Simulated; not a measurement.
## Be2C (Fm-3m): refractive index against wavelength

The refractive index of Be2C (Fm-3m) below the direct gap (4.14 eV on the mesh) is read from one computed spectrum, n = √(Re ε).

Cell: a, b, c = 3.062, 3.062, 3.062 Å (primitive vectors), 3 atoms.

Method: PBE, independent particles, k-mesh 10×10×10 with interpolation inside its cells, Gaussian parameter 0.15 eV.

Launch of the response step: `dft run input.yaml --threads 4 --pin off --max-ram 8192MiB --backend cpu --events-out ev --progress --plain --runs-dir out`. The run took 2 s, on 4 threads of Arm Neoverse V2 (shared host).

| wavelength (nm) | photon energy E (eV) | n |
| --- | --- | --- |
| 1310 | 0.946 | 2.7111 |
| 1064 | 1.165 | 2.7214 |
| 850 | 1.459 | 2.7388 |
| 700 | 1.771 | 2.7626 |
| 633 | 1.959 | 2.7796 |
| 532 | 2.331 | 2.8207 |
| 450 | 2.755 | ? |

In the single-oscillator model n² − 1 = E₀E_d/(E₀² − E²), so 1/(n² − 1) = E₀/E_d − E²/(E₀E_d) is linear in E².

Working, on the rows shown:

| x = E² (eV²) | y = 1/(n² − 1) |
| --- | --- |
| 0.895757 | 0.157479 |
| 1.35784 | 0.156103 |
| 2.12762 | 0.153822 |
| 3.13716 | 0.150785 |
| 3.83641 | 0.148673 |
| 5.43137 | 0.143754 |

Means: x̄ = 2.7977, ȳ = 0.15177. Σ(x − x̄)(y − ȳ) = -0.04314, Σ(x − x̄)² = 14.27. Slope = -0.04314 / 14.27 = -0.003023; intercept = ȳ − slope · x̄ = 0.16023. Turned back into n, the line misses the rows shown by at most 0.00047.

Q: Predict the last column of the withheld row from the fit.

A: At x = 7.5912 the line gives y = 0.13728, that is 2.8783. The run gave 2.8818, so the extrapolation is off by 0.0035, 2 % of the range in the table.

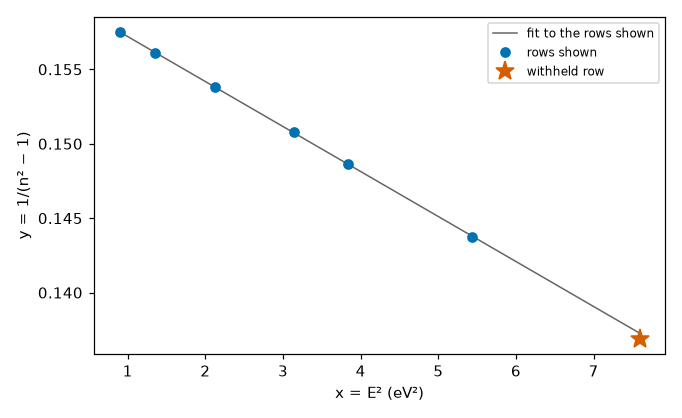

Refitted with all rows, the slope is -0.003069 and the intercept 0.16033. These give E₀ = √(intercept/−slope) = 7.23 eV and E_d = E₀/intercept = 45.1 eV; E₀ is 1.7 times the direct gap. The electronic limit at long wavelengths, without lattice vibrations, is n = √(1 + 1/intercept) = 2.690. The cell comes from an older database entry, whose edges can be off by a per cent or so. Excitons are left out and so are local fields; PBE gaps are as a rule too small.
